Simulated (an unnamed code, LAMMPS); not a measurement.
**Glassy 72SiO2-17Al2O3-6BaO-6ZnO (mol %) (116 atoms): where an added charge goes**

Aim: add and remove one electron in glassy 72SiO2-17Al2O3-6BaO-6ZnO (mol %) (116 atoms), with atoms held and relaxed, and read trapping energy and localisation.

Main program and level: unnamed code; Kohn-Sham DFT, PBE, PAW (set soft_2), plane waves.

## 1. Starting point

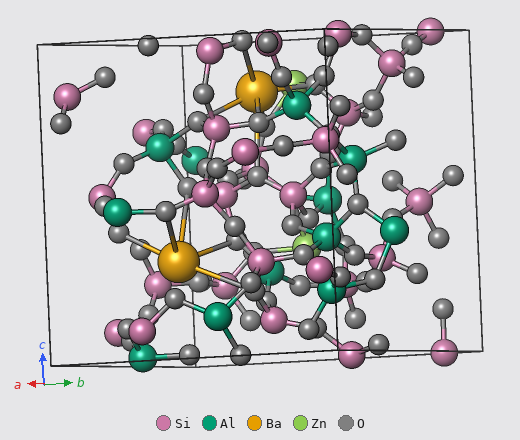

The starting structure, seen slightly off an axis (silicon pink, aluminium teal, barium orange, zinc green, oxygen grey). Bonds to atoms that aren't drawn are left out. Some periodic images of atoms are drawn too.

The cell holds 116 atoms: 26 Si, 12 Al, 2 Ba, 2 Zn and 74 O. Its edges and angles: a = 11.782 Å, b = 11.782 Å, c = 11.782 Å, α = 90.0°, β = 90.0°, γ = 90.0°. 116 atoms (26 Si, 12 Al, 2 Ba, 2 Zn, 74 O) placed at random at 2.68 g/cm³, melted at 4000 K for 10 ps at fixed volume with the Morse and Coulomb pair potential with partial charges (Pedone, Malavasi, Menziani, Cormack and Segre, J. Phys. Chem. B 110, 11780 (2006)). Quenched from 4000 K to 300 K at 50 K/ps and fixed volume, held 5 ps.

Limits known from the start: The quench rate of 50 K/ps is orders of magnitude faster than experiment, which tends to freeze in extra defects. The starting topology of bonds comes from the classical model, and needn't be the one that DFT or experiment would give. The Brillouin zone is sampled at Γ only, in a cell whose shortest periodic width is 12 Å. No spin–orbit coupling is included, so levels derived from the heavy atoms are approximate.

## 2. Single point at the start

A single point comes first, to see the forces before anything moves.

Contents of input.yaml:

```yaml
crystal:
  lattice:
    - [11.7816, 0.0, 0.0]
    - [0.0, 11.7816, 0.0]
    - [0.0, 0.0, 11.7816]
  atoms:
    - { symbol: Si, position: [0.34614, 0.03635, 0.72675] }
    - { symbol: Si, position: [0.4758, 0.78357, 0.99743] }
    - { symbol: Si, position: [0.0164, 0.87449, 0.00176] }
    - { symbol: Si, position: [0.88987, 0.04103, 0.83601] }
    - { symbol: Si, position: [0.75967, 0.86707, 0.66237] }
    - { symbol: Si, position: [0.25803, 0.85654, 0.90276] }
    - { symbol: Si, position: [0.97284, 0.93416, 0.25375] }
    - { symbol: Si, position: [0.96792, 0.30586, 0.09267] }
    - { symbol: Si, position: [0.55698, 0.01515, 0.10403] }
    - { symbol: Si, position: [0.74684, 0.07534, 0.52061] }
    - { symbol: Si, position: [0.9538, 0.68365, 0.63309] }
    - { symbol: Si, position: [0.14592, 0.60594, 0.22818] }
    - { symbol: Si, position: [0.08828, 0.84649, 0.4734] }
    - { symbol: Si, position: [0.81464, 0.71141, 0.97152] }
    - { symbol: Si, position: [0.16711, 0.31995, 0.59944] }
    - { symbol: Si, position: [0.73945, 0.46851, 0.95908] }
    - { symbol: Si, position: [0.7438, 0.61719, 0.29567] }
    - { symbol: Si, position: [0.82991, 0.47572, 0.51324] }
    - { symbol: Si, position: [0.17249, 0.65094, 0.75935] }
    - { symbol: Si, position: [0.10744, 0.16837, 0.24497] }
    - { symbol: Si, position: [0.66806, 0.44347, 0.71882] }
    - { symbol: Si, position: [0.34328, 0.05347, 0.25214] }
    - { symbol: Si, position: [0.28754, 0.80825, 0.29933] }
    - { symbol: Si, position: [0.43266, 0.58234, 0.50524] }
    - { symbol: Si, position: [0.41, 0.33008, 0.51821] }
    - { symbol: Si, position: [0.56275, 0.56197, 0.11688] }
    - { symbol: Al, position: [0.3617, 0.45424, 0.27503] }
    - { symbol: Al, position: [0.75399, 0.197, 0.01686] }
    - { symbol: Al, position: [0.5576, 0.99194, 0.37474] }
    - { symbol: Al, position: [0.17654, 0.57224, 0.49206] }
    - { symbol: Al, position: [0.54691, 0.74931, 0.36663] }
    - { symbol: Al, position: [0.72808, 0.85072, 0.19756] }
    - { symbol: Al, position: [0.92913, 0.55199, 0.12695] }
    - { symbol: Al, position: [0.08464, 0.07355, 0.63993] }
    - { symbol: Al, position: [0.61298, 0.69823, 0.77859] }
    - { symbol: Al, position: [0.96507, 0.23658, 0.46688] }
    - { symbol: Al, position: [0.49468, 0.82484, 0.60449] }
    - { symbol: Al, position: [0.56672, 0.19292, 0.67214] }
    - { symbol: Ba, position: [0.66702, 0.29198, 0.31078] }
    - { symbol: Ba, position: [0.39126, 0.44957, 0.83379] }
    - { symbol: Zn, position: [0.08277, 0.42565, 0.85861] }
    - { symbol: Zn, position: [0.03296, 0.42066, 0.35122] }
    - { symbol: O, position: [0.06217, 0.59362, 0.12236] }
    - { symbol: O, position: [0.85722, 0.13912, 0.49111] }
    - { symbol: O, position: [0.42281, 0.78146, 0.30891] }
    - { symbol: O, position: [0.84875, 0.76361, 0.64827] }
    - { symbol: O, position: [0.55772, 0.86843, 0.46218] }
    - { symbol: O, position: [0.29609, 0.28841, 0.56571] }
    - { symbol: O, position: [0.90739, 0.5603, 0.58853] }
    - { symbol: O, position: [0.04431, 0.05475, 0.26567] }
    - { symbol: O, position: [0.60921, 0.94185, 0.22508] }
    - { symbol: O, position: [0.97644, 0.37392, 0.97907] }
    - { symbol: O, position: [0.77588, 0.54667, 0.40853] }
    - { symbol: O, position: [0.00859, 0.86815, 0.35898] }
    - { symbol: O, position: [0.41694, 0.93911, 0.65875] }
    - { symbol: O, position: [0.94963, 0.98511, 0.94739] }
    - { symbol: O, position: [0.21442, 0.81422, 0.42067] }
    - { symbol: O, position: [0.75842, 0.44933, 0.82568] }
    - { symbol: O, position: [0.15993, 0.35568, 0.73033] }
    - { symbol: O, position: [0.64551, 0.10565, 0.07382] }
    - { symbol: O, position: [0.52175, 0.68725, 0.0866] }
    - { symbol: O, position: [0.13791, 0.42926, 0.51086] }
    - { symbol: O, position: [0.24408, 0.14572, 0.25738] }
    - { symbol: O, position: [0.21905, 0.7153, 0.23001] }
    - { symbol: O, position: [0.899, 0.37118, 0.46334] }
    - { symbol: O, position: [0.81221, 0.1359, 0.89268] }
    - { symbol: O, position: [0.83844, 0.93799, 0.2316] }
    - { symbol: O, position: [0.44873, 0.69106, 0.58361] }
    - { symbol: O, position: [0.07299, 0.96015, 0.54879] }
    - { symbol: O, position: [0.7357, 0.35037, 0.01833] }
    - { symbol: O, position: [0.04607, 0.73513, 0.54389] }
    - { symbol: O, position: [0.43408, 0.46111, 0.56929] }
    - { symbol: O, position: [0.61522, 0.56538, 0.73161] }
    - { symbol: O, position: [0.61097, 0.51675, 0.98848] }
    - { symbol: O, position: [0.66115, 0.08488, 0.4114] }
    - { symbol: O, position: [0.73625, 0.71168, 0.8659] }
    - { symbol: O, position: [0.19609, 0.55637, 0.85123] }
    - { symbol: O, position: [0.07995, 0.23731, 0.13316] }
    [... 32 atom lines left out ...]
    - { symbol: O, position: [0.67965, 0.12245, 0.62485] }
    - { symbol: O, position: [0.3435, 0.79938, 0.99375] }
    - { symbol: O, position: [0.14031, 0.8701, 0.9605] }
    - { symbol: O, position: [0.50829, 0.74514, 0.86853] }
    - { symbol: O, position: [0.62914, 0.81519, 0.68087] }
    - { symbol: O, position: [0.22608, 0.77014, 0.7926] }
kpoints:
  mp_grid: { grid: [1, 1, 1] }
hamiltonian:
  xc: pbe
scf:
  occupations: { method: fixed }
output:
  forces: true
```

Command:

```sh
> dft run input.yaml --threads 4 --pin off --max-ram 8192MiB --backend cpu --events-out ev --progress --plain --runs-dir out
```

Numbers of over 12 decimals in the logs are rounded to 6 here.

The program printed:

```text
[...]
Pseudopotentials: kind: paw
Pseudopotential: Si, paw, valence charge 4, recommended cutoff 420 eV (normal), Si.paw
Pseudopotential: Al, paw, valence charge 3, recommended cutoff 420 eV (normal), Al.paw
Pseudopotential: Ba, paw, valence charge 10, recommended cutoff 420 eV (normal), Ba.paw
Pseudopotential: Zn, paw, valence charge 12, recommended cutoff 420 eV (normal), Zn.paw
Pseudopotential: O, paw, valence charge 6, recommended cutoff 420 eV (normal), O.paw
[... 5 lines on functional and potentials left out ...]
Crystal: 116 atoms, lattice volume = 1635.358 Å³
Basis set: ecut = 420 eV, 31919 PW (Γ), exchange–correlation on 160×160×160 points (8 copies of the dense FFT grid, shifted against one another)
Bands: 430, of which v1, the nominal top of the filled ones, is band 314 counted from 1 (313 counted from 0)
Symmetry: 1 space group operations
Space group: P1 (ITA 1), of the structure as read, at distance tolerance 1.2e-4 Å
k-points: 1
[... 11 lines on functional and potentials left out ...]
Initial density: superposition of atomic densities (neutral atoms: chi_scale 0, normalization atom), corrected by the library's trained network
Initial wavefunctions: pseudopotential atomic-orbital guess
[...]
SCF iter   1: F=—  HF=-83631.256130 eV  |F-HF|=—  |Δ(HF+E_count)|=         —  Δρ=2.24e-3  dr2=1.63e-1  ethr=1.77e-3  ⟨swp⟩=6.0  Hψ=1527  notcnv=0  defer=111
preconditioner: auto → Resta (q_TF=auto, 2.326 Å⁻¹)  ε∞=3.1  [insulator: Δε(μ)=3.557 eV  Ē_g=15.656 eV  n_scr=364 (ndim 8)  ℏωp=22.9 eV  f_vac=0.167  ε∞_Penn≈3.1]
SCF iter   2: F=—  HF=-83631.242197 eV  |F-HF|=—  |Δ(HF+E_count)|=   1.39e-2  Δρ=1.18e-3  dr2=4.51e-2  ethr=2.59e-5  ⟨swp⟩=3.0  Hψ=674  notcnv=0  defer=114
SCF iter   3: F=—  HF=-83631.237958 eV  |F-HF|=—  |Δ(HF+E_count)|=   4.24e-3  Δρ=6.63e-4  dr2=1.18e-2  ethr=7.18e-6  ⟨swp⟩=4.0  Hψ=580  notcnv=0  defer=95
automatic band count: iteration 3 solves 411 bands in place of 430: the levels show a gap, and the empty bands left out lie too high to hold charge; the band table lists the bands solved (type scf.n_extra_bands for more)
SCF iter   4: F=—  HF=-83631.235449 eV  |F-HF|=—  |Δ(HF+E_count)|=   2.51e-3  Δρ=2.38e-4  dr2=1.05e-3  ethr=1.87e-6  ⟨swp⟩=3.0  Hψ=581  notcnv=0  defer=95
SCF iter   5: F=—  HF=-83631.235427 eV  |F-HF|=—  |Δ(HF+E_count)|=   2.23e-5  Δρ=1.47e-4  dr2=3.07e-4  ethr=1.67e-7  ⟨swp⟩=2.0  Hψ=579  notcnv=0  defer=95
[...]
SCF iter   9: F=—  HF=-83631.235718 eV  |F-HF|=—  |Δ(HF+E_count)|=   7.12e-8  Δρ=3.18e-6  dr2=1.72e-7  ethr=2.11e-10  ⟨swp⟩=2.0  Hψ=577  notcnv=0  defer=95
SCF iter  10: F=-83631.235718 eV  HF=-83631.235718 eV  |F-HF|=1.34e-8  |Δ(HF+E_count)|=   2.55e-9  Δρ=1.56e-6  dr2=4.10e-8  ethr=1.59e-11  ⟨swp⟩=4.0  Hψ=1293  notcnv=0
SCF 1 converged in 10 iterations: F = -83631.235718 eV  dr2 = 4.10e-8
[...]
SCF converged after 10 iterations
Free energy (F): -83631.235718 eV
Harris-Foulkes:  -83631.235718 eV  (|F-HF|=1.34e-8)
Internal energy: -83631.235718 eV  (E = F + TS)
E sigma→0 (E₀):  -83631.235718 eV
Fermi energy:    3.063316 eV
--- Per-component energies (eV) ---
[...]
Σ components = -83631.235718   (vs F -83631.235718, Δ=0.00e0)
--- Forces (eV/Å), atoms counted from 1 ---
  atom   1  Si     0.85053173    -1.25760648     0.86437533
  atom   2  Si     2.19073027     0.05034965    -1.70759098
  atom   3  Si    -4.06527966     1.13183680     0.66640132
  atom   4  Si    -1.53042209    -1.80556128    -0.04958055
[...]
atom 116  O      1.12080658     1.29721437     0.92674051
  max |Σ_I F_I| component: 1.09e-4 eV/Å
```

Elapsed: 5.9 s, on 4 threads of AMD EPYC 9R45, shared host; peak memory 2.2 GiB; 22 s of CPU time.

The r.m.s. force at the start is 1.4 eV/Å.

## 3. Relaxation

The atoms are relaxed in the fixed cell, aiming at the force tolerance of the input.

Contents of input.yaml:

```yaml
crystal:
  lattice:
    - [11.7816, 0.0, 0.0]
    - [0.0, 11.7816, 0.0]
    - [0.0, 0.0, 11.7816]
  atoms:
    [... the 116 atom lines of step 2 ...]
kpoints:
  mp_grid: { grid: [1, 1, 1] }
hamiltonian:
  xc: pbe
scf:
  occupations: { method: fixed }
output:
  forces: true
relax:
  f_tol: 0.05
  max_steps: 120
```

The program printed:

```text
[...]
Crystal: 116 atoms, lattice volume = 1635.358 Å³
Basis set: ecut = 420 eV, 31919 PW (Γ), exchange–correlation on 160×160×160 points (8 copies of the dense FFT grid, shifted against one another)
Bands: 430, of which v1, the nominal top of the filled ones, is band 314 counted from 1 (313 counted from 0)
Symmetry: 1 space group operations
[...]
k-points: 1
[...]
SCF iter   1: F=—  HF=-83631.256123 eV  |F-HF|=—  |Δ(HF+E_count)|=         —  Δρ=2.24e-3  dr2=1.63e-1  ethr=1.77e-3  ⟨swp⟩=6.0  Hψ=1527  notcnv=0  defer=111
[...]
SCF iter   6: F=-83631.235708 eV  HF=-83631.235714 eV  |F-HF|=5.33e-6  |Δ(HF+E_count)|=   5.05e-5  Δρ=3.75e-5  dr2=2.25e-5  ethr=9.95e-9  ⟨swp⟩=2.0  Hψ=1306  notcnv=0
SCF 1 converged in 6 iterations: F = -83631.235708 eV  dr2 = 2.25e-5
[...]
relax step   1: F+E_penalty+E_count = -83631.23570839 eV  Δ(F+E_penalty+E_count) = +0.000e0 eV  max|allowed force component| = 4.493e0 eV/Å  Δτ_max = 0.0000 Å  (6 SCF iters, dr2 threshold 6.25e-5 eV, accepted)
[... from here on, the SCF cycles and remarks between the steps are left out ...]
relax step   2: F+E_penalty+E_count = -83636.00293734 eV  Δ(F+E_penalty+E_count) = -4.767e0 eV  max|allowed force component| = 3.037e0 eV/Å  Δτ_max = 0.1966 Å  (7 SCF iters, dr2 threshold 1.00e-4 eV, accepted)
relax step   3: F+E_penalty+E_count = -83640.52067257 eV  Δ(F+E_penalty+E_count) = -4.518e0 eV  max|allowed force component| = 8.672e-1 eV/Å  Δτ_max = 0.1949 Å  (8 SCF iters, dr2 threshold 1.00e-4 eV, accepted)
relax step   4: F+E_penalty+E_count = -83640.91955090 eV  Δ(F+E_penalty+E_count) = -3.989e-1 eV  max|allowed force component| = 6.349e-1 eV/Å  Δτ_max = 0.1949 Å  (6 SCF iters, dr2 threshold 6.13e-5 eV, accepted)
relax step   5: F+E_penalty+E_count = -83641.18016612 eV  Δ(F+E_penalty+E_count) = -2.606e-1 eV  max|allowed force component| = 3.081e-1 eV/Å  Δτ_max = 0.1957 Å  (7 SCF iters, dr2 threshold 3.29e-5 eV, accepted)
relax step   6: F+E_penalty+E_count = -83641.28972964 eV  Δ(F+E_penalty+E_count) = -1.096e-1 eV  max|allowed force component| = 2.351e-1 eV/Å  Δτ_max = 0.0791 Å  (6 SCF iters, dr2 threshold 2.24e-5 eV, accepted)
relax step   7: F+E_penalty+E_count = -83641.35330488 eV  Δ(F+E_penalty+E_count) = -6.358e-2 eV  max|allowed force component| = 2.197e-1 eV/Å  Δτ_max = 0.2000 Å  (7 SCF iters, dr2 threshold 1.30e-5 eV, accepted)
relax step   8: F+E_penalty+E_count = -83641.39528143 eV  Δ(F+E_penalty+E_count) = -4.198e-2 eV  max|allowed force component| = 1.547e-1 eV/Å  Δτ_max = 0.0918 Å  (6 SCF iters, dr2 threshold 2.81e-5 eV, accepted)
relax step   9: F+E_penalty+E_count = -83641.40938177 eV  Δ(F+E_penalty+E_count) = -1.410e-2 eV  max|allowed force component| = 1.487e-1 eV/Å  Δτ_max = 0.1442 Å  (7 SCF iters, dr2 threshold 1.19e-5 eV, accepted)
relax step  10: F+E_penalty+E_count = -83641.42074770 eV  Δ(F+E_penalty+E_count) = -1.137e-2 eV  max|allowed force component| = 9.830e-2 eV/Å  Δτ_max = 0.0411 Å  (5 SCF iters, dr2 threshold 1.10e-5 eV, accepted)
relax step  11: F+E_penalty+E_count = -83641.34660464 eV  Δ(F+E_penalty+E_count) = +7.414e-2 eV  max|allowed force component| = 3.004e-1 eV/Å  Δτ_max = 0.2000 Å  (8 SCF iters, dr2 threshold 4.22e-6 eV, rejected (line search))
relax step  12: F+E_penalty+E_count = -83641.43429825 eV  Δ(F+E_penalty+E_count) = -1.355e-2 eV  max|allowed force component| = 3.550e-2 eV/Å  Δτ_max = 0.0731 Å  (10 SCF iters, accepted)
SCF converged after 10 iterations
Free energy (F): -83641.434298 eV
[...]
Internal energy: -83641.434298 eV  (E = F + TS)
E sigma→0 (E₀):  -83641.434298 eV
Fermi energy:    2.970853 eV
[...]
Σ components = -83641.434298   (vs F -83641.434298, Δ=0.00e0)
--- Forces (eV/Å), atoms counted from 1 ---
  atom   1  Si     0.00571541     0.00741317     0.01007013
  atom   2  Si    -0.00402617     0.01239658     0.00032967
  atom   3  Si     0.00639321     0.00260571     0.00780519
  atom   4  Si    -0.00429722    -0.00079661     0.01369048
[...]
atom 116  O      0.00296005    -0.00148515    -0.01254664
  max |Σ_I F_I| component: 1.04e-4 eV/Å
--- Relaxed structure (12 steps of the walk, 11 accepted, 0 SCFs on fresh bases) ---
  F+E_penalty+E_count = -83641.43429825 eV   max|allowed force component| = 3.550e-2 eV/Å
  atoms:
    - { symbol: Si, position: [0.357318, 0.034342, 0.728966] }
    - { symbol: Si, position: [0.476223, 0.783895, 0.996095] }
    - { symbol: Si, position: [0.010545, 0.868553, -0.0042975] }
    - { symbol: Si, position: [0.879656, 0.035693, 0.836335] }
[...]
- { symbol: O, position: [0.243528, 0.759744, 0.789396] }
```

It took 55 s on 4 threads; peak memory 2.1 GiB.

The relaxation converged after 12 steps, 10.2 eV below its start, with a largest force component of 0.036 eV/Å.

[end of part 1 of 4]

[Logs are printed without paths, hosts, clocks, repeated set-up lines and the standing remarks that a program may print on its own settings, such as how far it seeks lower states.]

[Hosts, paths, dates, database ids (printed as entryN), source tags and the programs' standing remarks are cut or masked in the printed files.]
